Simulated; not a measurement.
# Be_H (site 1) (−2) in a 72-atom cell of BeH2 (Ibam), part 2 of 2

How does the lattice of BeH2 (Ibam) respond to Be_H (site 1) at charge −2, and which states lie at the filling edge? The model is a cell of 72 host atoms with 1 H taken out and 1 Be put in.

Plane-wave PAW DFT, PBEsol; relaxation and single points of a defect supercell at fixed charge in a uniform background.

So far: The structure; Relaxing the atoms, PBEsol.

### Step 2. Relaxing the atoms, PBEsol (continued)

Level of this step: plane-wave PAW DFT, PBEsol; relaxation of all atoms of a defect supercell at fixed charge in a uniform background.

Step by step (22 of 26):

```tsv
step	energy less that of the first step (eV)	largest force component (eV/Å)
1	0.0000	11.4597
2	-3.8795	5.7293
3	-5.7249	2.1926
5	-6.7979	0.4168
6	-6.9450	0.3045
7	-7.0432	0.4659
8	-7.1986	0.4377
9	-7.4054	0.4181
11	-7.7281	0.2572
12	-7.8492	0.3028
13	-7.9149	0.2911
14	-7.9973	0.3761
15	-8.1031	0.5128
16	-8.1733	0.3814
18	-8.4030	0.1822
19	-8.4512	0.0893
20	-8.4669	0.0975
21	-8.4745	0.0698
22	-8.4822	0.0911
24	-8.4917	0.0305
25	-8.4935	0.0232
26	-8.4944	0.0150
```

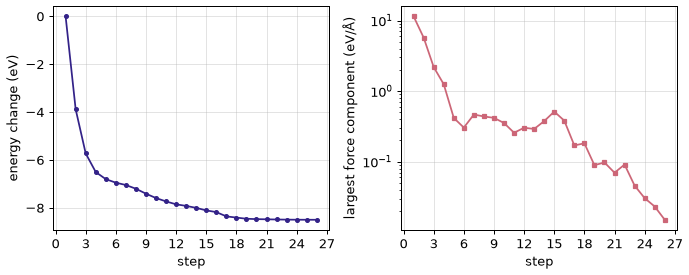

Energy and largest force along the relaxation.

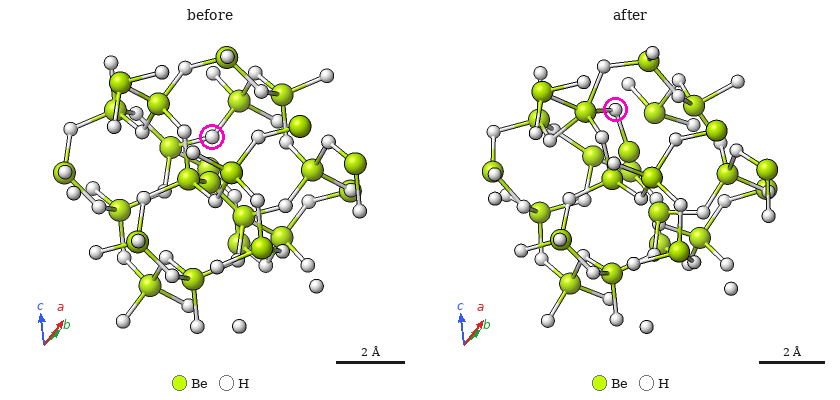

Before and after: the atoms that start within 5 Å of the centre. H71, which moves most, is ringed if it is among them. Bonds to atoms that aren't drawn are left out.

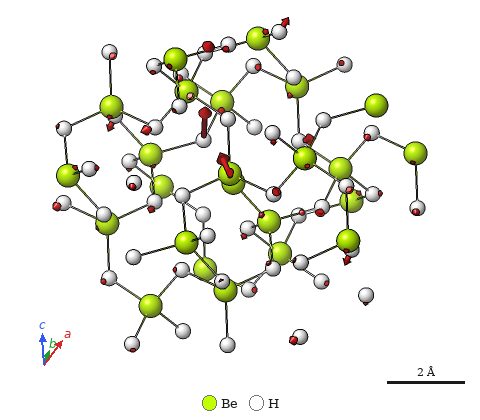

Displacements in the relaxation from the typed sites near the centre, scaled, the mean shift taken out; the longest in the cell stands for 1.85 Å. Bonds to atoms that aren't drawn are left out.

The atoms that moved most (Å, from the sites as typed, ahead of the random displacement, the mean shift of all atoms taken out):

```tsv
atom	dx	dy	dz	length
H71	-0.253	1.530	-1.007	1.849
Be64	1.150	0.334	0.697	1.385
H27	-0.251	0.538	-0.320	0.674
H44	-0.148	0.070	0.549	0.573
H46	0.098	-0.109	-0.465	0.488
H68	-0.042	0.393	0.146	0.422
H62	-0.033	-0.384	-0.138	0.409
H53	0.009	-0.092	-0.385	0.396
```

The largest force component ends at 0.0150 eV/Å, within the tolerance of 0.02 eV/Å. The energy fell by 8.49 eV, counted from the randomly displaced start.

Neighbours of Be64 at the end:

```tsv
atom	distance (Å)
H71	1.394
Be15	2.149
Be2	2.178
Be4	2.186
Be12	2.245
Be19	2.338
Be24	2.476
H58	2.492
H32	2.521
```

### Step 3. Single point on the relaxed structure

Defect states can disperse in a cell of this size, so the energy is taken again at a 2×2×2 shifted mesh, on the relaxed structure. This run also reports how far each state near the gap is spread, and the spin density at the nuclei.

The sampling is now a 2×2×2 shifted mesh.

qm2_M1.point/input.yaml

```yaml
crystal:
  checkpoint: "../qm2_M1.relax.run"
  host: checkpoint
total_charge: -2
basis:
  ecutwfc: 420
  xc_grid: 2
hamiltonian:
  xc: pbesol
kpoints:
  mp_grid: { grid: [2, 2, 2], shift: [0.5, 0.5, 0.5] }
magnetization:
  spin_polarized: true
  initial_magnetization: 1
  spin_locking: { lock_magnetization: hard }
scf:
  occupations: { method: fermi_dirac, width: 0.01 }
  max_iter: 80
output:
  forces: true
  eigenvalues: true
  charged_corrections:
    epsilon: [3.63, 3.74, 3.59]
    static_epsilon: [4.37, 5.16, 5.26]
    defect_position: [0.751455, 0.40254, 0.338096]
  eigenstates: { localisation: true }
  populations: true
  efg: {}
  band_densities: [{ bands: [v1, v1] }, { bands: [c1, c1] }]
  write_density: true
  write_potential: true
  volumetric_format: npy
  elf: true
checkpoint:
  read: "../qm2_M1.relax.run"
  write: "../qm2_M1.point.run"
  compress: false
  write_wavefunctions: false
  write_every: 100000
```

The run is started by

```
$ dft run input.yaml --threads 4 --pin off --max-ram 7536MiB --backend cpu --events-out ev --progress --plain --runs-dir out
```

Numbers of over 12 decimals in the logs are rounded to 6 here.

What it wrote:

```text
[...]
crystal.checkpoint: the structure is that of <dir>, a `relax` run, at its step 26: its result, under pbesol at a charge of -2 e; 72 atoms read, 0 with a starting moment; crystal.structure_sha256 for this input is
[...]
Crystal: 72 atoms, lattice volume = 527.207 Å³
Basis set: ecut = 420 eV, 10305 PW (Γ), exchange–correlation on 160×120×144 points (8 copies of the dense FFT grid, shifted against one another)
Bands: 122, of which v1, the nominal top of the filled ones, is band 50 counted from 1 (49 counted from 0)
Symmetry: 1 space group operations
[...]
k-points: 4 of 8 (time reversal used)
[...]
Stability of the state it starts from, as read at its close in the collinear treatment: not read negative (Ritz values of 1 − χ₀K, real part plus size of imaginary part, from 1.1 to 1.2, by its mixing steps under no symmetry); [...]
Starting moments: Σ|m| = 1 μB on 72 of 72 sites; this step starts from the density that it was given
[...]
iter 1 solved again at ethr=5.81e-6 eV; its pass at ethr=3.10e-3 eV (dr2=5.76e-3 eV) is discarded
[...]
SCF iter   7: F=-2987.201446 eV  HF=-2987.201446 eV  |F-HF|=2.73e-12  |Δ(HF+E_count)|=   5.47e-9  Δρ=1.16e-7 (↑1.16e-7 ↓1.03e-7)  dr2=3.65e-10  dr2_m=2.14e-11  M=1.000 μB ∫|m|=1.084 μB  ethr=6.33e-12  ⟨swp⟩=6.0  Hψ=2735  notcnv=0
SCF 1 converged in 7 iterations: F = -2987.201446 eV  dr2 = 3.65e-10
[...]
SCF converged after 7 iterations
[...]
Magnetization: 1.0000 μB (50.0000 up, 49.0000 down)
Absolute magnetization: 1.0850 μB (∫|ρ↑−ρ↓|, with the PAW one-centre terms)
[...]
Per-site moments (μB) at R_I (Å): [(0.0030443, 0.580199), (0.010213, 0.592673), (0.000625833, 0.580623), [... 69 left out ...]
Free energy (F): -2987.201446 eV
[...]
Internal energy: -2987.201446 eV  (E = F + TS)
E sigma→0 (E₀):  -2987.201446 eV
Fermi energy:    3.535401 (↑ 3.952439, ↓ 2.532060) eV
[...]
--- Forces (eV/Å), atoms counted from 1 ---
  atom   1  Be    -0.02069067    -0.01083082    -0.00259210
  atom   2  Be     0.00961669    -0.01732957    -0.02147708
  [... 1 atom left out ...]
  atom   4  Be    -0.01509924     0.01030446     0.03903167
  [... 7 atoms left out ...]
  atom  12  Be    -0.00554711     0.02716409    -0.01369398
  [... 19 atoms left out ...]
  atom  32  H      0.01245549     0.03549767    -0.01618097
  [... 6 atoms left out ...]
  atom  39  H      0.01902390    -0.00644164    -0.00902656
  [... 8 atoms left out ...]
  atom  48  H     -0.01682901     0.04398160    -0.01924679
  [... 3 atoms left out ...]
  atom  52  H     -0.00548781     0.01995314    -0.00312672
  [... 7 atoms left out ...]
  atom  60  H     -0.00824189    -0.00423337    -0.00235930
  [... 3 atoms left out ...]
  atom  64  Be     0.04390680     0.02487966     0.02630106
  [... 4 atoms left out ...]
  atom  69  H      0.03330593    -0.00616884    -0.03849729
  [... 1 atom left out ...]
  atom  71  H      0.00238293     0.01727980    -0.08151194
  [... 1 atom left out ...]
  max |Σ_I F_I| component: 4.16e-6 eV/Å
--- PAW observables at the nuclei: V_zz in 10²¹ V/m², potentials from the cell's mean, atoms counted from 1 ---
  [... 6 lines on atoms farther from the defect left out ...]
  atom   4  Be V_zz =    -0.468219   η = 0.1858   by run symmetry: allowed
            electrostatic potential = -236.795621 V   contact ρ = 235.867544 e/Å³   contact ρ_s (e/Å³): all electrons -0.034752, valence -0.032781
  [... 14 lines on atoms farther from the defect left out ...]
  atom  12  Be V_zz =    -0.435965   η = 0.3165   by run symmetry: allowed
[...]
atom  32  H  V_zz =    +1.154781   η = 0.5870   by run symmetry: allowed
[...]
atom  39  H  V_zz =    +1.335054   η = 0.3709   by run symmetry: allowed
[...]
atom  48  H  V_zz =    +1.208517   η = 0.3901   by run symmetry: allowed
[...]
atom  52  H  V_zz =    +0.908358   η = 0.8394   by run symmetry: allowed
[...]
atom  60  H  V_zz =    +1.157518   η = 0.4837   by run symmetry: allowed
[...]
atom  64  Be V_zz =    +0.403317   η = 0.7925   by run symmetry: allowed
[...]
atom  69  H  V_zz =    +1.131672   η = 0.5280   by run symmetry: allowed
[...]
atom  71  H  V_zz =    +0.975959   η = 0.6986   by run symmetry: allowed
[...]
F Makov-Payne    = n/a  (the rows are of the electrons' constant alone; dft place-levels tells what screens the charge)
[...]
--- Band table (eV; the first three rows and the last of 8) ---
[...]
[... further k-points left out ...]
--- Löwdin populations: 72 sites ---
  site symbol       q [e]    m [muB]
     0     Be      0.5844     0.0017
     1     Be      0.8895     0.0562
  [... 1 atom left out ...]
     3     Be      0.8474    -0.0041
  [... 7 atoms left out ...]
    11     Be      0.8523     0.0090
  [... 19 atoms left out ...]
    31      H      1.5982     0.0008
  [... 6 atoms left out ...]
    38      H      1.6186     0.0010
  [... 8 atoms left out ...]
    47      H      1.6110    -0.0001
  [... 3 atoms left out ...]
    51      H      1.6068     0.0032
  [... 7 atoms left out ...]
    59      H      1.6015     0.0015
  [... 3 atoms left out ...]
    63     Be      1.0750     0.0359
  [... 4 atoms left out ...]
    68      H      1.5869     0.0088
  [... 1 atom left out ...]
    70      H      1.6143    -0.0039
  [... 1 atom left out ...]
  spilling = 0.076801 (of n_electrons = 99.000000)
--- Band densities, each state counted as filled ---
  window                                       electrons  max residual (eV)  cut levels
  bands: [v1, v1]                    1.000000 + 1.000000             2.1e-4           0
  bands: [c1, c1]                    1.000000 + 1.000000             1.3e-4           0
```

The job ended after 35 s (4 threads of Arm Neoverse V2, shared host; peak memory 1.8 GiB).

Under PBEsol at a 2×2×2 shifted mesh the largest force component on this structure is 0.10 eV/Å.

States next to the filling edge at the first k-point, on the run's own zero (eigenstates.tsv). The participation number counts the atoms that a state is spread over, of 72; bands count from 0.

```tsv
spin	band	energy (eV)	occupation	participation	largest share on	share
down	43	-1.216	1.00	42.4	H56	0.06
down	44	-1.084	1.00	42.8	H27	0.06
down	45	-0.954	1.00	15.7	H57	0.21
down	46	0.077	1.00	17.8	H46	0.12
down	47	0.642	1.00	8.6	Be4	0.20
down	48	1.368	1.00	11.5	Be64	0.16
down	49	3.644	0.00	18.3	Be64	0.18
down	50	4.620	0.00	60.7	H51	0.03
down	51	4.775	0.00	55.6	Be64	0.05
down	52	4.886	0.00	61.4	H34	0.03
down	53	4.961	0.00	54.4	Be22	0.04
up	44	-1.115	1.00	36.4	H57	0.07
up	45	-1.045	1.00	30.8	H57	0.13
up	46	-0.019	1.00	18.8	H31	0.12
up	47	0.541	1.00	9.0	Be4	0.19
up	48	1.242	1.00	12.2	Be64	0.16
up	49	3.094	1.00	14.0	Be64	0.22
up	50	4.561	0.00	61.1	Be12	0.03
up	51	4.719	0.00	53.4	Be64	0.05
up	52	4.833	0.00	60.7	Be19	0.03
up	53	4.914	0.00	51.5	H34	0.04
up	54	5.043	0.00	61.2	H41	0.03
```

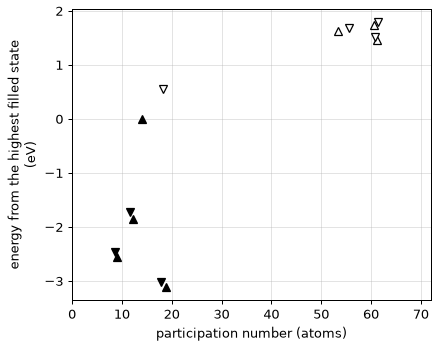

States next to the filling edge at the first k-point: energy against spread. Filled marks are occupied, open marks empty; triangles up and down are the spins.

Under PBEsol at the first k-point of a 2×2×2 shifted mesh, the highest filled state is spin up, spread over 14 of 72 atoms, and the lowest empty one, 0.55 eV above it, is spin down, spread over 18 of 72 atoms.

Valence electrons by atom (Löwdin), nearest atoms first, with the excess over far atoms of the same element, which can also hold differences between inequivalent host sites (the log counts sites from 0):

```tsv
atom	distance from the centre (Å)	electrons	excess
Be12	1.19	0.852	0.267
Be4	1.30	0.847	0.263
Be64	1.39	1.075	0.490
H48	2.14	1.611	0.016
H39	2.25	1.619	0.023
H32	2.28	1.598	0.003
H60	2.32	1.602	0.006
H52	2.33	1.607	0.011
```

The atoms' spheres hold 0.20 of the 1 μB, none over 0.04 μB.

Isotropic hyperfine couplings from the contact spin densities (Fermi contact term with core polarisation, no dipolar part), the largest:

```tsv
atom	isotope	distance from the centre (Å)	contact spin density (e/Å³)	A (MHz)
H44	1H	3.28	0.123	81.3
H56	1H	3.97	0.0820	54.3
H46	1H	2.80	0.0602	39.9
H57	1H	4.63	0.0536	35.5
H65	1H	4.20	0.0400	26.5
H69	1H	2.45	0.0312	20.7
H37	1H	4.52	0.0254	16.8
H71	1H	2.42	-0.0223	-14.8
H36	1H	3.21	0.0176	11.6
Be2	9Be	3.16	0.102	-9.5
```

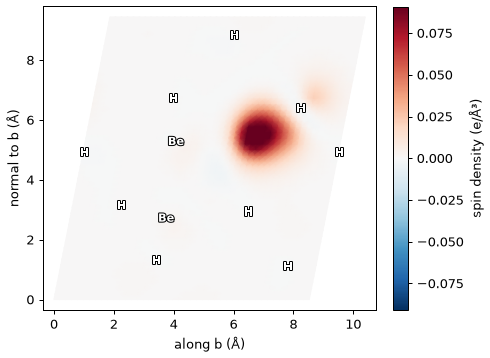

Spin density in the bc plane at fractional x = 0.751, through the centre, with atoms of Be and H within 0.45 Å of it.

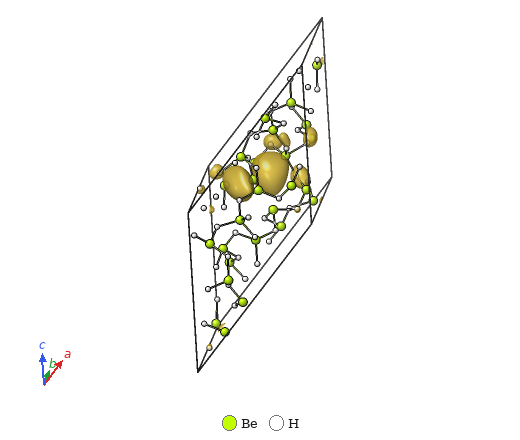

Surface of spin density = 0.014 e/Å³, which holds about 50 % of the integral of its size. Bonds to atoms that aren't drawn are left out.

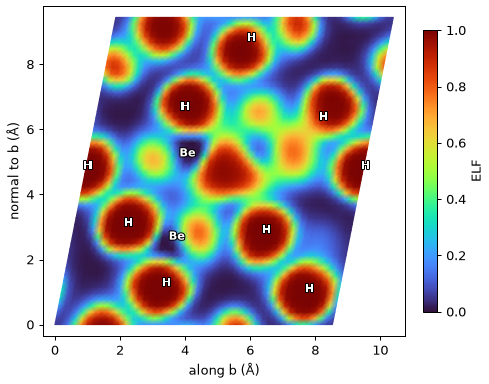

ELF in the bc plane at fractional x = 0.751, through the centre, with atoms of Be and H within 0.45 Å of it. It is the smooth field of the valence electrons, not physical close to the nuclei.

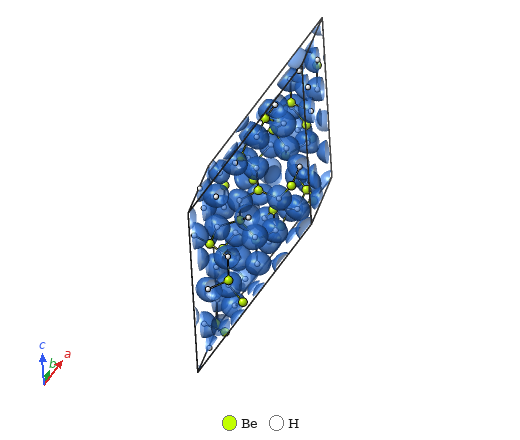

Surface of ELF = 0.85. Bonds to atoms that aren't drawn are left out.

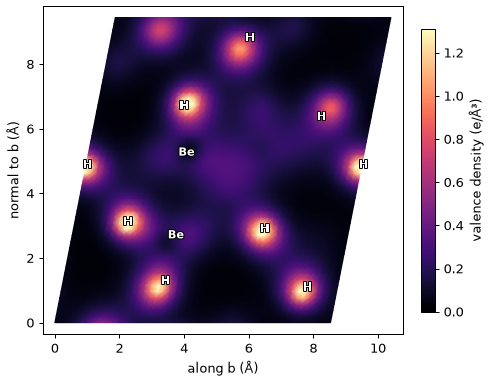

Valence density in the bc plane at fractional x = 0.751, through the centre, with atoms of Be and H within 0.45 Å of it. It is the smooth field of the valence electrons, not physical close to the nuclei.

### Step 4. Outcome

```json
{"charge": "−2", "total moment": "1.00 μB, locked in the input", "energy gained in the first finished relaxation of this state as set up": "8.49 eV, from the randomly displaced start", "largest displacement from the ideal sites": "1.85 Å", "neighbours of Be64": "H 1.39, Be 2.15, Be 2.18, Be 2.19, Be 2.25, Be 2.34 Å", "move of Be64 off its site": "1.39 Å", "highest filled state at the first k-point": "spin up, spread over 14 of 72 atoms", "lowest empty state at the first k-point": "0.55 eV above it, spin down, spread over 18 of 72 atoms", "largest contact hyperfine coupling": "81 MHz (1H, H44)"}
```

In words: At charge −2 the cell relaxes by 8.49 eV from its start (a figure that depends in part on that start) in its first finished relaxation; after the last one (PBEsol) atoms stand up to 1.85 Å from the ideal sites; at the first k-point the highest filled state is spread over 14 of 72 atoms and the lowest empty one lies 0.55 eV above it. The energy fell by 8.494 eV from the randomly displaced start; against the sites as typed, H71 ends farthest off, by 1.85 Å, once the mean shift is taken out. Be64 ends 1.39 Å from where it was put, so the defect's name tells the start alone. Atoms in the farther half of the cell moved by 0.11 Å (median): the host may distort by itself, the coarse k-points may move its atoms, or the cell is too small for the defect's strain, so these moves and energies may not be those of an isolated defect. Keep in mind: the images are only 8.0 Å apart; PBEsol makes the gap too small and tends to spread out bound carriers.

[Logs are printed without paths, hosts, clocks, repeated set-up lines and the standing remarks that a program may print on its own settings, such as how far it seeks lower states.]

[Hosts, paths, dates, database ids (printed as entryN), source tags and the programs' standing remarks are cut or masked in the printed files.]

[A defect's name tells the site on which it was built; relaxed atoms can leave that site.]

[For some hosts the program warned that the k-mesh of the response run may be too coarse for force constants and the static dielectric constant; such warnings are not shown here.]
